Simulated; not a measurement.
# Grüneisen parameters and expansion of HfS2 (P-3m1), part 3 of 5

Aim: how the vibrations of HfS2 shift with volume, and the expansion that follows. The starting cell is a computed one from a database.

DFT LDA, scalar-relativistic, plane waves, PAW; PAW set soft_1.

So far, highest frequency (cm⁻¹): step 6 (lattice dynamics at this volume, V/V0 1) 343.

## Step 8: Lattice dynamics at this volume, V/V0 1.015

The same q-mesh and k-mesh are kept at every volume, so that much of their error can cancel in the differences.

Contents of input.yaml:

```yaml
crystal:
  lattice:
    - [3.5645437572, 0.0, 0.0]
    - [-1.7822718786, 3.0869854466, 0.0]
    - [0.0, 0.0, 5.7398365963]
  atoms:
    - { symbol: Hf, position: [0.0, 0.0, 0.0] }
    - { symbol: S, position: [0.6666666667, 0.3333333333, 0.7484807676] }
    - { symbol: S, position: [0.3333333333, 0.6666666667, 0.2515192324] }
kpoints:
  mp_grid: { grid: [9, 9, 6] }
hamiltonian:
  xc: lda
  pseudopotentials: { kind: paw, paw: { folder: soft_1 }, xc_functional: pbe }
scf:
  occupations: { method: fixed }
  lower_state_search: "off"
output:
  eigenvalues: true
phonons:
  method: dfpt
  dielectric: true
  rigid_motions: translations
  qmesh: [3, 3, 2]
  temperatures: { t_max: 1000, t_step: 50 }
  qpath:
    path:
      - [[0.0, 0.0, 0.0], [0.5, 0.0, 0.0], [0.33333333, 0.33333333, 0.0], [0.0, 0.0, 0.0], [0.0, 0.0, 0.5], [0.5, 0.0, 0.5], [0.33333333, 0.33333333, 0.5], [0.0, 0.0, 0.5]]
      - [[0.5, 0.0, 0.5], [0.5, 0.0, 0.0]]
      - [[0.33333333, 0.33333333, 0.0], [0.33333333, 0.33333333, 0.5]]
    npoints: 10
```

Launch:

```console
dft run input.yaml --threads 18 --pin off --max-ram 92160MiB --backend cuda --events-out ev --progress --plain --runs-dir out --max-vram 78GiB
```

Numbers of over 12 decimals in the logs are rounded to 6 here.

Output:

```text
[...]
Crystal: 3 atoms, lattice volume = 63.159 Å³
Basis set: ecut = 420 eV, 1237 PW (Γ), exchange–correlation on 48×48×80 points (8 copies of the dense FFT grid, shifted against one another)
Bands: 23, of which v1, the nominal top of the filled ones, is band 19 counted from 1 (18 counted from 0)
Symmetry: 12 space group operations
k-points: 140 of 486 (irreducible under 2 space group operations, time reversal used)
[...]
ω (cm⁻¹)  modes    IR ((D/Å)²/amu)
[...]
optical modes at Γ + LO–TO along q̂ = [0.0000, 1.0000, 0.0000]:
      ω (cm⁻¹)  modes    IR ((D/Å)²/amu)
[...]
optical modes at Γ + LO–TO along q̂ = [0.0000, 0.0000, 1.0000]:
      ω (cm⁻¹)  modes    IR ((D/Å)²/amu)
        150.75      2            46.8162
        262.31      2             0.0000
        322.53      1             2.0796
        329.79      1             0.0000
--- Phonons (arbitrary-q DFPT): 6 irreducible q on the 3×3×2 mesh ---
[...]
interpolated dispersion: 94 rows × 9 modes
[...]
[key lines of the parts left out:]
SCF converged after 12 iterations
```

The job ended after 24 s (1 × NVIDIA GB200 with 18 threads of Arm Neoverse V2, shared host; peak memory 4 GiB; 2.5 min of CPU time).

LO-TO term included. Phonon branches along the path, in cm⁻¹:

```
    point  branch 1  branch 2  branch 3  branch 4  branch 5  branch 6  branch 7  branch 8  branch 9
        Γ         0         0         0       151       262       262       298       305       330
        M        50        90       150       205       249       261       286       311       337
        K        57       135       135       249       257       257       301       301       322
        Γ         0         0         0       151       262       262       298       305       330
        A        23        23        44       157       157       261       261       325       325
        L        47        92       146       206       245       261       289       305       341
        H        55       136       136       249       256       256       301       301       322
        A        23        23        44       157       157       261       261       325       325
jump to L        47        92       146       206       245       261       289       305       341
        M        50        90       150       205       249       261       286       311       337
jump to K        57       135       135       249       257       257       301       301       322
        H        55       136       136       249       256       256       301       301       322
```

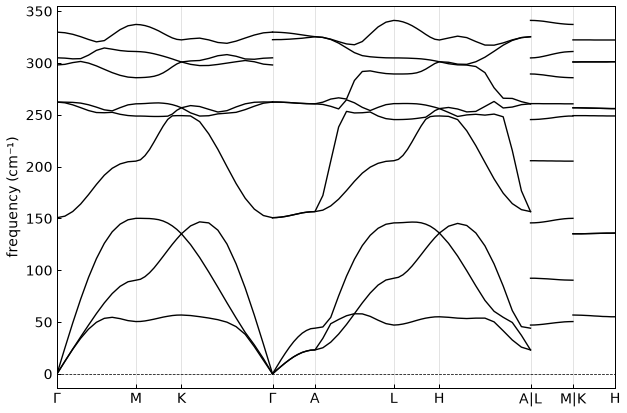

Phonon branches along the path.

No mode is imaginary beyond numerical noise at the solved wavevectors. The highest zone-centre mode (no LO–TO term) moved by -0.9 % for a volume change of +1.5 %.

## Step 9: Relaxing at fixed volume, V/V0 0.985

Each volume of the series is relaxed in shape and positions, since modes respond to internal strain as well.

The cell differs from the one that the last finished run ended in (a 3.565 → 3.539 Å, b 3.565 → 3.539 Å, c 5.740 → 5.652 Å).

input.yaml, the sections that differ from step 8:

```yaml
crystal:
  lattice:
    - [3.5387540379, 0.0, 0.0]
    - [-1.7693770189, 3.0646508945, 0.0]
    - [0.0, 0.0, 5.6516708651]
  atoms:
    - { symbol: Hf, position: [0.0, 0.0, 0.0] }
    - { symbol: S, position: [0.6666666667, 0.3333333333, 0.7454723237] }
    - { symbol: S, position: [0.3333333333, 0.6666666667, 0.2545276763] }
output:
  forces: true
  stress: true
  eigenvalues: true
relax:
  adjacent_minimum: "off"
  f_tol: 0.001
  max_steps: 60
  cell: { stress_tol: 0.01, fix: [volume] }
# kpoints, hamiltonian, scf: as in step 8
# phonons: removed
```

Output:

```text
[...]
Crystal: 3 atoms, lattice volume = 61.293 Å³
Basis set: ecut = 420 eV, 1177 PW (Γ)
Bands: 23, of which v1, the nominal top of the filled ones, is band 19 counted from 1 (18 counted from 0)
Symmetry: 12 space group operations
[...]
k-points: 62 of 486
[...]
--- Relaxed structure (5 steps of the walk, 5 accepted, 1 SCFs on fresh bases) ---
[...]
cell:  # Å, volume = 61.2926 Å³
    - [3.547699, -2.8940461665262476e-11, 0]
    - [-1.773850, 3.072397, -4.952948321445673e-19]
    - [0, -9.133971433569596e-19, 5.623207]
  atoms:
    - { symbol: Hf, position: [0, 0, 5.083692638275652e-19] }
    - { symbol: S, position: [0.666667, 0.333333, 0.742486] }
    - { symbol: S, position: [0.333333, 0.666667, 0.257514] }
[key lines of the parts left out:]
SCF converged after 7 iterations
Free energy (F): -17221.311512 eV
Fermi energy:    9.816696 eV
P = ⅓ Tr σ = 0.5488 GPa (5.488 kbar)
```

Wall time 8.2 s (1 × NVIDIA GB200 with 18 threads); peak memory 1.1 GiB.

Relaxation path:

```
step  energy less that of the first step (eV)  largest force component (eV/Å)  pressure (GPa)  volume (Å³)
   1                                   0.0000                          0.1946            1.73        61.29
   2                                  -0.0015                          0.1570           -0.26        61.29
   3                                  -0.0034                          0.0017            0.53        61.29
   4                                  -0.0034                          0.0000            0.56        61.29
   5                                  -0.0034                          0.0000            0.55        61.29
  6*                                  -0.0034                          0.0000            0.55        61.29
```

Relaxation steps marked * repeat the geometry before them on a plane-wave basis chosen anew for their cell, so energy and pressure can jump there.

Forces are held to the 12 operations that the run works with; a distortion that breaks them can't arise in this run.

```
conventional cell, symmetrised  before  after  change
                         a (Å)   3.539  3.548  +0.3 %
                         b (Å)   3.539  3.548  +0.3 %
                         c (Å)   5.652  5.623  -0.5 %
              volume (Å³/atom)   20.43  20.43  +0.0 %
```

The atoms that moved most (Å, as changes of fractional coordinates times the final cell):

```
atom     dx     dy      dz  length
  S2  0.000  0.000  -0.017   0.017
  S3  0.000  0.000   0.017   0.017
```

The relaxed structure:

```
Hf S
1.0
     3.54770    0.00000    0.00000
    -1.77385    3.07240    0.00000
     0.00000    0.00000    5.62321
Hf S
1 2
Cartesian
  0.0000 0.0000 0.0000
  1.7738 1.0241 4.1752
  0.0000 2.0483 1.4481
```

The relaxation ends with a largest force component of 4.2e-5 eV/Å.

## Step 10: Lattice dynamics at this volume, V/V0 0.985

Phonons at this volume give one point of F(V, T); meshes stay fixed along the series.

input.yaml, the sections that differ from step 9:

```yaml
crystal:
  lattice:
    - [3.5476990108, 0.0, 0.0]
    - [-1.7738495054, 3.0723974683, 0.0]
    - [0.0, 0.0, 5.6232071705]
  atoms:
    - { symbol: Hf, position: [0.0, 0.0, 0.0] }
    - { symbol: S, position: [0.6666666667, 0.3333333333, 0.7424862775] }
    - { symbol: S, position: [0.3333333333, 0.6666666667, 0.2575137225] }
output:
  eigenvalues: true
phonons:
  method: dfpt
  dielectric: true
  rigid_motions: translations
  qmesh: [3, 3, 2]
  temperatures: { t_max: 1000, t_step: 50 }
  qpath:
    path:
      - [[0.0, 0.0, 0.0], [0.5, 0.0, 0.0], [0.33333333, 0.33333333, 0.0], [0.0, 0.0, 0.0], [0.0, 0.0, 0.5], [0.5, 0.0, 0.5], [0.33333333, 0.33333333, 0.5], [0.0, 0.0, 0.5]]
      - [[0.5, 0.0, 0.5], [0.5, 0.0, 0.0]]
      - [[0.33333333, 0.33333333, 0.0], [0.33333333, 0.33333333, 0.5]]
    npoints: 10
# kpoints, hamiltonian, scf: as in step 9
# relax: removed
```

Output:

```text
[...]
Crystal: 3 atoms, lattice volume = 61.293 Å³
Basis set: ecut = 420 eV, 1177 PW (Γ), exchange–correlation on 48×48×80 points (8 copies of the dense FFT grid, shifted against one another)
Bands: 23, of which v1, the nominal top of the filled ones, is band 19 counted from 1 (18 counted from 0)
Symmetry: 12 space group operations
k-points: 140 of 486 (irreducible under 2 space group operations, time reversal used)
[...]
ω (cm⁻¹)  modes    IR ((D/Å)²/amu)
[...]
optical modes at Γ + LO–TO along q̂ = [0.0000, 1.0000, 0.0000]:
      ω (cm⁻¹)  modes    IR ((D/Å)²/amu)
[...]
optical modes at Γ + LO–TO along q̂ = [0.0000, 0.0000, 1.0000]:
      ω (cm⁻¹)  modes    IR ((D/Å)²/amu)
        153.82      2            46.7864
        264.48      2             0.0000
        326.10      1             2.3551
        336.15      1             0.0000
--- Phonons (arbitrary-q DFPT): 6 irreducible q on the 3×3×2 mesh ---
[...]
interpolated dispersion: 94 rows × 9 modes
[...]
[key lines of the parts left out:]
SCF converged after 11 iterations
```

It took 25 s on 1 × NVIDIA GB200 with 18 threads; peak memory 3.8 GiB; 2.6 min of CPU time.

LO-TO term included. The phonon branches at the labelled points (cm⁻¹):

```
    point  branch 1  branch 2  branch 3  branch 4  branch 5  branch 6  branch 7  branch 8  branch 9
        Γ         0         0         0       154       264       264       298       308       336
        M        54        93       154       207       254       263       291       317       340
        K        59       137       137       253       261       261       306       306       325
        Γ         0         0         0       154       264       264       298       308       336
        A        28        28        56       161       161       262       262       328       331
        L        50        94       148       206       250       264       295       310       345
        H        57       138       138       253       260       260       307       307       324
        A        28        28        56       161       161       262       262       328       331
jump to L        50        94       148       206       250       264       295       310       345
        M        54        93       154       207       254       263       291       317       340
jump to K        59       137       137       253       261       261       306       306       325
        H        57       138       138       253       260       260       307       307       324
```

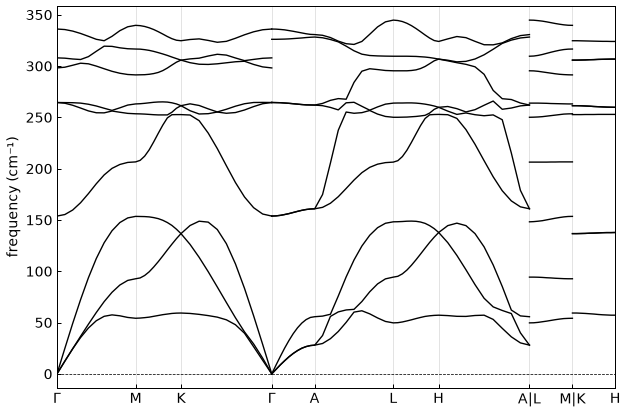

Phonon branches along the path.

No mode is imaginary beyond numerical noise at the solved wavevectors. The highest zone-centre mode (no LO–TO term) moved by +1.0 % for a volume change of -1.5 %.

## Step 11: A cell at another volume, V/V0 1.03

Each volume of the series is relaxed in shape and positions, since modes respond to internal strain as well.

The cell differs from the one that the last finished run ended in (a 3.548 → 3.592 Å, b 3.548 → 3.592 Å, c 5.623 → 5.736 Å).

input.yaml, the sections that differ from step 10:

```yaml
crystal:
  lattice:
    - [3.5918432535, 0.0, 0.0]
    - [-1.7959216268, 3.110627504, 0.0]
    - [0.0, 0.0, 5.7364585532]
  atoms:
    - { symbol: Hf, position: [0.0, 0.0, 0.0] }
    - { symbol: S, position: [0.6666666667, 0.3333333333, 0.7454723237] }
    - { symbol: S, position: [0.3333333333, 0.6666666667, 0.2545276763] }
output:
  forces: true
  stress: true
  eigenvalues: true
relax:
  adjacent_minimum: "off"
  f_tol: 0.001
  max_steps: 60
  cell: { stress_tol: 0.01, fix: [volume] }
# kpoints, hamiltonian, scf: as in step 10
# phonons: removed
```

Output:

```text
[...]
Crystal: 3 atoms, lattice volume = 64.093 Å³
Basis set: ecut = 420 eV, 1243 PW (Γ)
Bands: 23, of which v1, the nominal top of the filled ones, is band 19 counted from 1 (18 counted from 0)
Symmetry: 12 space group operations
[...]
k-points: 62 of 486
[...]
cell:  # Å, volume = 64.0928 Å³
    - [3.571160, 2.8701309155267722e-11, 2.0002010630963283e-18]
    - [-1.785580, 3.092715, -6.6673368770290125e-19]
    - [3.1944797382833037e-18, 6.147779122919079e-19, 5.803099]
  atoms:
    - { symbol: Hf, position: [0, 0, 1.0206108310772624e-18] }
    - { symbol: S, position: [0.666667, 0.333333, 0.751545] }
    - { symbol: S, position: [0.333333, 0.666667, 0.248455] }
[key lines of the parts left out:]
SCF converged after 8 iterations
Free energy (F): -17221.308006 eV
Fermi energy:    8.917009 eV
P = ⅓ Tr σ = -0.8093 GPa (-8.093 kbar)
```

Elapsed: 7.1 s, on 1 × NVIDIA GB200 with 18 threads; peak memory 1.1 GiB; 15 s of CPU time.

The steps of the relaxation:

```
step  energy less that of the first step (eV)  largest force component (eV/Å)  pressure (GPa)  volume (Å³)
   1                                   0.0000                          0.3573           -3.07        64.09
   2                                  -0.0027                          0.3680            1.03        64.09
   3                                  -0.0133                          0.0136           -0.87        64.09
   4                                  -0.0133                          0.0000           -0.81        64.09
  5*                                  -0.0133                          0.0000           -0.81        64.09
```

Relaxation steps marked * repeat the geometry before them on a plane-wave basis chosen anew for their cell, so energy and pressure can jump there.

The run keeps the 12 symmetry operations that it works with, so distortions that break them were not tested.

```
conventional cell, symmetrised  before  after  change
                         a (Å)   3.592  3.571  -0.6 %
                         b (Å)   3.592  3.571  -0.6 %
                         c (Å)   5.736  5.803  +1.2 %
              volume (Å³/atom)   21.36  21.36  -0.0 %
```

The atoms that moved most (Å, as changes of fractional coordinates times the final cell):

```
atom     dx     dy      dz  length
  S3  0.000  0.000  -0.035   0.035
  S2  0.000  0.000   0.035   0.035
```

The relaxed structure:

```xyz
3
Lattice="3.5712 0.0000 0.0000 -1.7856 3.0927 0.0000 0.0000 0.0000 5.8031" Properties=species:S:1:pos:R:3 pbc="T T T"
Hf    0.0000    0.0000    0.0000
S     1.7856    1.0309    4.3613
S     0.0000    2.0618    1.4418
```

The cell shrank by 0.0 % in volume. First to last step the energy falls by 0.013 eV, across changes of basis; the largest move, 0.035 Å, is that of S3 and 1 other atom alike.

## Step 12: Phonons, V/V0 1.03

The same q-mesh and k-mesh are kept at every volume, so that much of their error can cancel in the differences.

input.yaml, the sections that differ from step 11:

```yaml
crystal:
  lattice:
    - [3.5711599507, 0.0, 0.0]
    - [-1.7855799754, 3.0927152383, 0.0]
    - [0.0, 0.0, 5.8030993669]
  atoms:
    - { symbol: Hf, position: [0.0, 0.0, 0.0] }
    - { symbol: S, position: [0.6666666667, 0.3333333333, 0.7515449054] }
    - { symbol: S, position: [0.3333333333, 0.6666666667, 0.2484550946] }
output:
  eigenvalues: true
phonons:
  method: dfpt
  dielectric: true
  rigid_motions: translations
  qmesh: [3, 3, 2]
  temperatures: { t_max: 1000, t_step: 50 }
  qpath:
    path:
      - [[0.0, 0.0, 0.0], [0.5, 0.0, 0.0], [0.33333333, 0.33333333, 0.0], [0.0, 0.0, 0.0], [0.0, 0.0, 0.5], [0.5, 0.0, 0.5], [0.33333333, 0.33333333, 0.5], [0.0, 0.0, 0.5]]
      - [[0.5, 0.0, 0.5], [0.5, 0.0, 0.0]]
      - [[0.33333333, 0.33333333, 0.0], [0.33333333, 0.33333333, 0.5]]
    npoints: 10
# kpoints, hamiltonian, scf: as in step 11
# relax: removed
```

Output:

```text
[...]
Crystal: 3 atoms, lattice volume = 64.093 Å³
Basis set: ecut = 420 eV, 1237 PW (Γ), exchange–correlation on 48×48×80 points (8 copies of the dense FFT grid, shifted against one another)
Bands: 23, of which v1, the nominal top of the filled ones, is band 19 counted from 1 (18 counted from 0)
Symmetry: 12 space group operations
k-points: 140 of 486 (irreducible under 2 space group operations, time reversal used)
[...]
ω (cm⁻¹)  modes    IR ((D/Å)²/amu)
[...]
optical modes at Γ + LO–TO along q̂ = [0.0000, 1.0000, 0.0000]:
      ω (cm⁻¹)  modes    IR ((D/Å)²/amu)
[...]
optical modes at Γ + LO–TO along q̂ = [0.0000, 0.0000, 1.0000]:
      ω (cm⁻¹)  modes    IR ((D/Å)²/amu)
        149.55      2            46.8407
        261.49      2             0.0000
        321.16      1             1.9517
        327.27      1             0.0000
--- Phonons (arbitrary-q DFPT): 6 irreducible q on the 3×3×2 mesh ---
[...]
interpolated dispersion: 94 rows × 9 modes
[...]
[key lines of the parts left out:]
SCF converged after 12 iterations
```

Wall time 25 s (1 × NVIDIA GB200 with 18 threads); peak memory 4 GiB; 2.6 min of CPU time.

No mode is imaginary beyond numerical noise at the solved wavevectors. The highest zone-centre mode (no LO–TO term) moved by -1.6 % for a volume change of +3.0 %.

[end of part 3 of 5]

[Logs are printed without paths, hosts, clocks, repeated set-up lines and the standing remarks that a program may print on its own settings, such as how far it seeks lower states.]

[Hosts, paths, dates, database ids (printed as entryN), source tags and the programs' standing remarks are cut or masked in the printed files.]

[A step with changed settings may run another functional than the one named; its input shows which.]

[Of the runs on displaced cells, only some may be shown.]
